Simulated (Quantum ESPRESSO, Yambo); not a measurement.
# BN (R3m): G0W0 with Yambo, start to end, part 2 of 2

How does a plane-wave GW calculation on BN (R3m) run from the first input to the gap?

Quantum ESPRESSO 7.5 and Yambo 5.3.0; LDA and many-body steps on it, plane waves. Known limits of the many-body steps: not at the basis limit; coarse k mesh.

So far. Step 3 (Bands along the symmetry lines): The gap is 4.076 eV, −0.018 eV from the run before at this level. Step 4 (Empty states on the mesh, 4×4×4 mesh, 45 bands): On this mesh the gap is 4.679 eV. The earlier step found 4.094 eV, so this mesh misses an edge.

**5. Conversion and set-up**

This step: Yambo 5.3.0; conversion and set-up on LDA, plane waves, norm-conserving pseudopotentials.

The states are converted to the many-body program's format and the q mesh is built.

Launch:

```sh
(cd o/x.save; p2y > p2y.log; mv SAVE ../..); yambo > setup.log
```

Log:

```text
 Yambo, version 5.3.0

 [02] CORE Variables Setup
 =========================

  [02.01] Unit cells
  ==================

  Cell kind             :  Unknown
  Atoms in the cell     :  B  N
  number of B  atoms    :  1
  number of N  atoms    :  1

  List of atomic masses
  Mass of B     :  10.81000
  Mass of N     :  14.00700

  List of atomic coordinates    : [cc]
  B1       :  0.16754E-15 -0.18891E-09   19.115      order 1
  N1       :  0.64122E-17 -0.62883E-10   6.3630      order 2

  Alat factors          :  6.373922  6.373922  6.373922 [a.u.]
  Direct lattice volume :  123.4225 [a.u.]
  Direct lattice vectors:  A[ 1 ]  A[ 2 ]  A[ 3 ]
   A[ 1 ]:  0.370930  0.214156  1.000000  [iru]
   2.364278  1.365016  6.373922  [cc]
   A[ 2 ]: -0.370930  0.214156  1.000000  [iru]
  -2.364278  1.365016  6.373922  [cc]
   A[ 3 ]:  0.000000 -0.428313  1.000000  [iru]
   0.000000 -2.730033  6.373922  [cc]

  Recip. lattice volume :  2.009765 [a.u.]
  Recip. lattice vectors:  B[ 1 ]  B[ 2 ]  B[ 3 ]
   B[ 1 ]:  1.347964  0.778247  0.333333  [iku]
   1.328775  0.767169  0.328588  [cc]
   B[ 2 ]: -1.347964  0.778247  0.333333  [iku]
  -1.328775  0.767169  0.328588  [cc]
   B[ 3 ]: -0.10929E-17  -1.5565      0.33333      [iku]
  -0.10774E-17  -1.5343      0.32859      [cc]

  [02.02] Symmetries
  ==================

  Inversion symmetry    : yes
  Spatial inversion     : no
  Inversion index       :   7
  K-space Time-reversal : yes
  Magnetic symmetries   : no
  Time-reversal derived K-space symmetries:   7  12
  Group table correct   : yes
  Symmetries units      :  [cc]

   [S  1]:   1.0000     -0.76294E-17 -0.73730E-16 -0.42401E-17   1.0000      0.58440E-16  0.51311E-17 -0.10154E-17   1.0000
   [S  2]: -0.50000      0.86603     -0.73730E-16 -0.86603     -0.50000      0.58440E-16 -0.85585E-11 -0.14824E-10   1.0000
   [S  3]: -0.50000     -0.86603     -0.73730E-16  0.86603     -0.50000      0.58440E-16  0.85585E-11 -0.14824E-10   1.0000
   [S  4]:  -1.0000     -0.76294E-17 -0.73730E-16  0.42401E-17   1.0000      0.58440E-16 -0.51311E-17 -0.10154E-17   1.0000
   [S  5]:  0.50000      0.86603     -0.73730E-16  0.86603     -0.50000      0.58440E-16  0.85585E-11 -0.14824E-10   1.0000
   [S  6]:  0.50000     -0.86603     -0.73730E-16 -0.86603     -0.50000      0.58440E-16 -0.85585E-11 -0.14824E-10   1.0000
   [S* 7]:  -1.0000      0.76294E-17  0.73730E-16  0.42401E-17  -1.0000     -0.58440E-16 -0.51311E-17  0.10154E-17  -1.0000
   [S* 8]:  0.50000     -0.86603      0.73730E-16  0.86603      0.50000     -0.58440E-16  0.85585E-11  0.14824E-10  -1.0000
   [S* 9]:  0.50000      0.86603      0.73730E-16 -0.86603      0.50000     -0.58440E-16 -0.85585E-11  0.14824E-10  -1.0000
   [S*10]:   1.0000      0.76294E-17  0.73730E-16 -0.42401E-17  -1.0000     -0.58440E-16  0.51311E-17  0.10154E-17  -1.0000
[...]
K [ 8]         [rlu]:  0.250000  0.250000  0.250000
[...]
K [ 9]         [rlu]:  0.250000  0.250000 -0.500000
[...]
K [10]         [rlu]:  0.250000  0.250000 -0.250000
[...]
K [11]         [rlu]:  0.250000 -0.500000 -0.500000
[...]
K [12]         [rlu]:  0.250000 -0.500000 -0.250000
         WF components:  1270
  K [13]         [rlu]: -0.500000 -0.500000 -0.500000
         WF components:  1278

  [02.05] Energies & Occupations
  ==============================

  [X] === General ===
  [X] Electronic Temperature                        :  0.000000  0.000000 [eV K]
  [X] Bosonic    Temperature                        :  0.000000  0.000000 [eV K]
  [X] Finite Temperature mode                       : no
  [X] El. density                                   :  0.43741E+24 [cm-3]
  [X] Fermi Level                                   :  3.721724 [eV]

  [X] === Gaps and Widths ===
  [X] Conduction Band Min                           :  4.679365 [eV]
  [X] Valence Band Max                              :  0.000000 [eV]
  [X] Filled Bands                                  :   4
  [X] Empty Bands                                   :    5   45
  [X] Direct Gap                                    :  5.325785 [eV]
  [X] Direct Gap localized at k                     :   7
  [X] Indirect Gap                                  :  4.679365 [eV]
  [X] Indirect Gap between kpts                     :   6   7
  [X] Last valence band width                       :  2.413250 [eV]
  [X] 1st conduction band width                     :  5.676047 [eV]

  E @ K [ 1]:  [eV]
  -17.00720  -3.65486  -0.75187  -0.75187   5.43121  12.21910  12.21910  13.49730
  occ @ K [ 1]
[...]
E @ K [ 2]:  [eV]
[...]
occ @ K [ 2]
[...]
E @ K [ 3]:  [eV]
[...]
occ @ K [ 3]
[...]
E @ K [ 8]:  [eV]
[...]
occ @ K [ 8]
[...]
E @ K [ 9]:  [eV]
[...]
occ @ K [ 9]
[...]
E @ K [10]:  [eV]
[...]
occ @ K [10]
[...]
E @ K [11]:  [eV]
[...]
occ @ K [11]
[...]
E @ K [12]:  [eV]
[...]
occ @ K [12]
[...]
E @ K [13]:  [eV]
  -16.72961  -5.68726  -0.76948  -0.76948  10.35541  12.14606  12.14606  12.89632
  occ @ K [13]
   2.000000  2.000000  2.000000  2.000000  0.000000  0.000000  0.000000  0.000000

 [03] Transferred momenta grid and indexing
 ==========================================

 IBZ Q-points                                      :  13
 BZ  Q-points                                      :   64

 K/Q-points units:
 rlu = crystal or reduced units; cc = cartesian coordinates; iku = interal k-units

 Q [ 1]         [rlu]:  0.000000  0.000000  0.000000
 Q [ 2]         [rlu]:  0.64057E-17  0.64057E-17  0.25000
 Q [ 3]         [rlu]: -0.12811E-16 -0.12811E-16 -0.50000
[...]
Q [ 8]         [rlu]:  0.250000  0.250000  0.250000
 Q [ 9]         [rlu]:  0.250000  0.250000  0.500000
 Q [10]         [rlu]:  0.250000  0.250000 -0.250000
 Q [11]         [rlu]:  0.250000  0.500000  0.500000
 Q [12]         [rlu]:  0.250000  0.500000  0.750000
 Q [13]         [rlu]: -0.500000 -0.500000 -0.500000

  [03.01] X indexes
  =================

   [03.01.01] Sigma indexes
   ========================

 [06] Game Over & Game summary
```

Hardware: 1 MPI rank of AMD EPYC 7B13 (Zen 3), shared host.

**6. Screening and self-energy, 4×4×4 mesh, 45 bands, screening to 163.3 eV**

G0W0 replaces the xc potential by the self-energy, built once from these orbitals. Only a window of levels is corrected, while the sums run over the empty bands that the input names.

This step: G0W0 on LDA, plane waves, norm-conserving pseudopotentials.

Input file gw1.in:

```
HF_and_locXC
gw0
dyson
ppa
em1d
rim_cut
RandQpts= 1000000
RandGvec= 1 RL
EXXRLvcs= 72 Ry
VXCRLvcs= 288 Ry
Chimod= "HARTREE"
% BndsRnXp
 1 | 45 |
%
NGsBlkXp= 12 Ry
% LongDrXp
 1 | 1 | 1 |
%
% GbndRnge
 1 | 45 |
%
DysSolver= "n"
ExtendOut
PPAPntXp= 27.21138 eV
% QPkrange
 6 | 6 | 3 | 6 |
 7 | 7 | 3 | 6 |
 1 | 1 | 3 | 6 |
%
```

Launch:

```sh
OMP_NUM_THREADS=1 mpirun -n 8 yambo -F gw1.in -J gw1 -C gw1 > gw1.log
```

Log:

```text
 Yambo, version 5.3.0

 [02] CORE Variables Setup
 =========================

  [... cell, symmetries and grids as in the set-up ...]

  [02.05] Energies & Occupations
  ==============================

  [X] === General ===
  [X] Electronic Temperature                        :  0.000000  0.000000 [eV K]
  [X] Bosonic    Temperature                        :  0.000000  0.000000 [eV K]
  [X] Finite Temperature mode                       : no
  [X] El. density                                   :  0.43741E+24 [cm-3]
  [X] Fermi Level                                   :  3.721724 [eV]

  [X] === Gaps and Widths ===
  [X] Conduction Band Min                           :  4.679365 [eV]
  [X] Valence Band Max                              :  0.000000 [eV]
  [X] Filled Bands                                  :   4
  [X] Empty Bands                                   :    5   45
  [X] Direct Gap                                    :  5.325785 [eV]
  [X] Direct Gap localized at k                     :   7
  [X] Indirect Gap                                  :  4.679365 [eV]
  [X] Indirect Gap between kpts                     :   6   7
  [X] Last valence band width                       :  2.413250 [eV]
  [X] 1st conduction band width                     :  5.676047 [eV]

 [03] Transferred momenta grid and indexing
 ==========================================

 IBZ Q-points                                      :  13
 BZ  Q-points                                      :   64

 K/Q-points units:
 rlu = crystal or reduced units; cc = cartesian coordinates; iku = interal k-units

 Q [ 1]         [rlu]:  0.000000  0.000000  0.000000
 Q [ 2]         [rlu]:  0.64057E-17  0.64057E-17  0.25000
 Q [ 3]         [rlu]: -0.12811E-16 -0.12811E-16 -0.50000
 Q [ 4]         [rlu]:  0.84702E-16  0.25000      0.25000
 Q [ 5]         [rlu]: -0.66385E-17  0.25000      0.50000
 Q [ 6]         [rlu]:  0.59239E-16  0.25000     -0.25000
 Q [ 7]         [rlu]: -0.16860E-15 -0.50000     -0.50000
 Q [ 8]         [rlu]:  0.250000  0.250000  0.250000
 Q [ 9]         [rlu]:  0.250000  0.250000  0.500000
 Q [10]         [rlu]:  0.250000  0.250000 -0.250000
 Q [11]         [rlu]:  0.250000  0.500000  0.500000
 Q [12]         [rlu]:  0.250000  0.500000  0.750000
 Q [13]         [rlu]: -0.500000 -0.500000 -0.500000

 [04] Coloumb potential Random Integration (RIM)
 ===============================================

  [04.01] RIM initialization
  ==========================

  * Diagonal components only detected *

  8 x (sBL volume)        :  0.251221 [a.u.]
  sBZ random points       :  1000000
  Points outside the sBZ  :   7988926
  RL volume               :  2.009765 [a.u.]
  Integrated volume       :  2.012551 [a.u.]

  [04.02] RIM integrals
  =====================

  Gamma point sphere radius             :  0.114455 [a.u.]
  Points outside the sphere             :   799673
  [Int_sBZ(q=0) 1/q^2]*(Vol_sBZ)^(-1/3) =:  7.599882
                                 should be <:  7.795600

  Summary of Coulomb integrals for non-metallic bands |Q|[au] RIM/Bare

  Q [1] 0.100000E-4 0.974894 * Q [8] 0.246441 0.885123
  Q [2] 0.392282 1.107236 * Q [4] 0.417288 1.083618
  Q [13] 0.492882 0.972382 * Q [9] 0.505081 1.028099
  Q [11] 0.561997 1.015175 * Q [6] 0.664387 1.039167
  Q [5] 0.708621 1.028925 * Q [10] 0.771554 1.028686
  Q [3] 0.784564 1.026305 * Q [12] 0.827251 1.013472
  Q [7] 0.834576 1.019746

 [05] Dipoles
 ============

  [05.01] Setup: observables and procedures
  =========================================

 [06] Dynamic Dielectric Matrix (PPA)
 ====================================

 [SLK-Inversion]  Pools        :  2
 [SLK-Inversion]  BLACS grid   :  2  2

 [WR./gw1//ndb.pp]---------------------------------------------------------------
  Brillouin Zone Q/K grids (IBZ/BZ)                :   13   64   13   64
  RL vectors                                       :  1837 [WF]
  Coulomb cutoff potential                         : none
  Electronic Temperature                           :  0.000000 [K]
  Bosonic    Temperature                           :  0.000000 [K]
  PPA    diel. fun.  energies                      : Slater exchange(X)+Perdew & Wang(C)
  wavefunctions                                    : Slater exchange(X)+Perdew & Wang(C)
  Global Gauge                                     : length
  X matrix size                                    :   97
  X band range                                     :    1   45
  X e/h energy range                               : -1.000000 -1.000000 [eV]
  X Time ordering                                  : R
  X Hxc Kernel                                     : HARTREE
  X Drude frequency                                :  0.000000  0.000000
  X poles                                          :  100.0000 [o/o]
  RL vectors in the sum                            :  1837
  [r,Vnl] included                                 : yes
  Field direction                                  :  0.577350E-5  0.577350E-5  0.577350E-5
  BZ energy Double Grid                            : no
  BZ energy DbGd points                            : 0
  BZ Q point size factor                           : -1.000000
  X Optical Averaged directions                    : none

 [07] Local Exchange-Correlation + Non-Local Fock
 ================================================

 [VXC] Plane waves :  10205
 [EXS] Plane waves :  1271

 QP @ state[ 1 ] K range:  1  1
 QP @ state[ 1 ] b range:   3   6
 QP @ state[ 2 ] K range:   6   7
 QP @ state[ 2 ] b range:   3   6

 [xc] Functional : Slater exchange(X)+Perdew & Wang(C)
 [xc] LIBXC used to calculate xc functional
  PP Number of Atomic Species                      :  2
  NLCC RL compoments                               :  10205
  PP Number of Atomic Species                      :  2
  NLCC RL compoments                               :  10205

 [xc] E_xc :  -3.644300 [Ha]
      E_xc :  -7.288600 [Ry]

  Local XC kind (lXC) : Slater exchange(X)+Perdew & Wang(C)
  Non-Local XC kind (nlXC) : Hartree-Fock

  Corrections @ K [1] :  [eV]
 <3|nlXC|3> = -22.75218 -0.25081E-16 <3|lXC|3> = -18.22217  0.000000
 <4|nlXC|4> = -22.75218  0.31138E-16 <4|lXC|4> = -18.22217  0.000000
 <5|nlXC|5> = -4.352734 -0.24602E-17 <5|lXC|5> = -9.001119  0.000000
 <6|nlXC|6> = -7.388182 -0.44829E-18 <6|lXC|6> = -14.38443  0.18882E-15

  Corrections @ K [6] :  [eV]
 <3|nlXC|3> = -22.30405  0.26349E-16 <3|lXC|3> = -16.39551  0.000000
 <4|nlXC|4> = -19.41711  0.22592E-16 <4|lXC|4> = -16.05728  0.000000
 <5|nlXC|5> = -6.097926  0.25743E-17 <5|lXC|5> = -11.89598 -0.37763E-15
 <6|nlXC|6> = -4.083762 -0.15710E-18 <6|lXC|6> = -9.658538 -0.75527E-15

  Corrections @ K [7] :  [eV]
 <3|nlXC|3> = -22.63504 -0.49290E-17 <3|lXC|3> = -17.24465  0.37763E-15
 <4|nlXC|4> = -18.84854 -0.12956E-16 <4|lXC|4> = -15.17171 -0.37763E-15
 <5|nlXC|5> = -5.887253 -0.50171E-17 <5|lXC|5> = -10.92481  0.47204E-16
 <6|nlXC|6> = -6.799697  0.36122E-18 <6|lXC|6> = -13.12625 -0.18882E-15

 [08] Dyson equation: Newton solver
 ==================================

  [08.01] G0W0 (W PPA)
  ====================

  [  GW  ] Bands range     :    1   45
  [GW/PPA] G damping       :  0.100000 [eV]

  QP @ state[ 1 ] K range:  1  1
  QP @ state[ 1 ] b range:   3   6
  QP @ state[ 2 ] K range:   6   7
  QP @ state[ 2 ] b range:   3   6

   Sc/G bands                                       :    1   45
   Sc/G damping                                     :  0.100000 ev
   Sc bands terminator                              : no
   Sx RL components                                 :  1271

   QP @ state[ 1 ] K range                          :  1  1
   QP @ state[ 1 ] b range                          :   3   6
   QP @ state[ 2 ] K range                          :   6   7
   QP @ state[ 2 ] b range                          :   3   6
   GF energies kind                                 : Slater exchange(X)+Perdew & Wang(C)
   GF WF`s kind                                     : Slater exchange(X)+Perdew & Wang(C)
   Xs energies kind                                 : Slater exchange(X)+Perdew & Wang(C)
   Xs WF`s kind                                     : Slater exchange(X)+Perdew & Wang(C)

 [11] Game Over & Game summary
```

Numbers from this step:

| Property | Result |
| --- | --- |
| G0W0 gap on the points computed | 6.414 eV |
| starting gap on the mesh | 4.679 eV |
| k of the valence top | 0, 0.25, -0.25 |
| k of the conduction bottom | 0, -0.5, -0.5 |
| least direct G0W0 gap on the computed points | 7.197 eV |
| Z at the valence top | 0.8056 |
| Z at the conduction bottom | 0.8391 |

The gap on the mesh goes from 4.68 eV to 6.41 eV, a correction of +1.73 eV. The start differs from the 4.09 eV found before because the two sample other k points.

Limits: finite bands, cutoff and mesh; coarse k mesh. v1 is the top filled band, c1 the lowest empty one. Levels before and after the correction, in eV, zero at the valence-band top of each column:

```csv
,conduction bottom,valence top
Kohn-Sham,4.68,0.00
G0W0,6.41,0.00
```

```csv
,level,energy (eV)
Kohn-Sham,(0 0.25 -0.25) v2,-5.253
Kohn-Sham,(0 0.25 -0.25) v1,0.000
Kohn-Sham,(0 0.25 -0.25) c1,6.314
Kohn-Sham,(0 0.25 -0.25) c2,10.714
Kohn-Sham,(0 -0.5 -0.5) v2,-3.610
Kohn-Sham,(0 -0.5 -0.5) v1,-0.646
Kohn-Sham,(0 -0.5 -0.5) c1,4.679
Kohn-Sham,(0 -0.5 -0.5) c2,10.528
G0W0,(0 0.25 -0.25) v2,-5.957
G0W0,(0 0.25 -0.25) v1,0.000
G0W0,(0 0.25 -0.25) c1,8.211
G0W0,(0 0.25 -0.25) c2,12.482
G0W0,(0 -0.5 -0.5) v2,-4.092
G0W0,(0 -0.5 -0.5) v1,-0.783
G0W0,(0 -0.5 -0.5) c1,6.414
G0W0,(0 -0.5 -0.5) c2,12.586
```

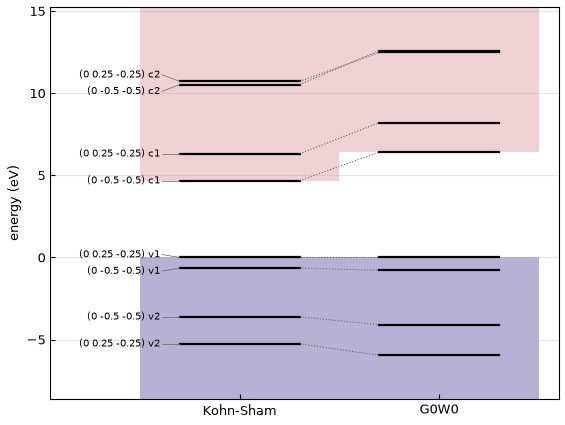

Levels before and after the correction. Shaded: valence and conduction bands.

**7. Where the time went**

Times are wall times on the hardware named with each run, good to a factor of about two.

```csv
step,time,memory (GiB)
ground state,3.9 s,0.44
bands along the symmetry lines,2 s,0.05
empty states on the mesh,2 s,0.05
```

**8. What came out**

- LDA gap: 4.08 eV, indirect
- G0W0 gap on the mesh: 6.41 eV
- G0W0 gap over the zone (rigid shift): 5.81 eV
- GW settings: 4×4×4 mesh, 45 bands, screening to 163.3 eV, Godby-Needs plasmon pole
- known limits: not at the basis limit; coarse k mesh

**Reading.** G0W0 moves the gap on the mesh from 4.68 eV to 6.41 eV (+1.73 eV), with Z of 0.81 and 0.84 at the edges. The mesh misses the band edges by 0.60 eV in all; a rigid shift gives 5.81 eV for the zone. Only 3 of the mesh's irreducible points were corrected, so a valley elsewhere could overtake. The dearest step here is «screening and self-energy». Bands and cutoff are finite, so the gap is not at the basis limit. The miss can reach some tenths of an eV and take either sign; the mesh is an error of its own. In the G0W0 run levels were corrected at 3 k points alone, so a gap called «on the mesh» is the least over those, and an edge elsewhere would be missed. A denser mesh or path gives a starting gap of 4.08 eV: the GW mesh misses a band edge, so its gaps are not the fundamental one. The 4×4×4 mesh is coarse for this cell, which bears on the long-range parts of exchange and screening.

[Paths, hosts, dates, memory and timing lines, banners, echoed tables and standing remarks are left out of the program output.]

[Logs are printed without paths, hosts, clocks, repeated set-up lines and the standing remarks that a program may print on its own settings, such as how far it seeks lower states.]

[Runs of the session that timed out or met a known fault of the program may be left out.]

[Hosts, paths, dates, database ids (printed as entryN), source tags and the programs' standing remarks are cut or masked in the printed files.]
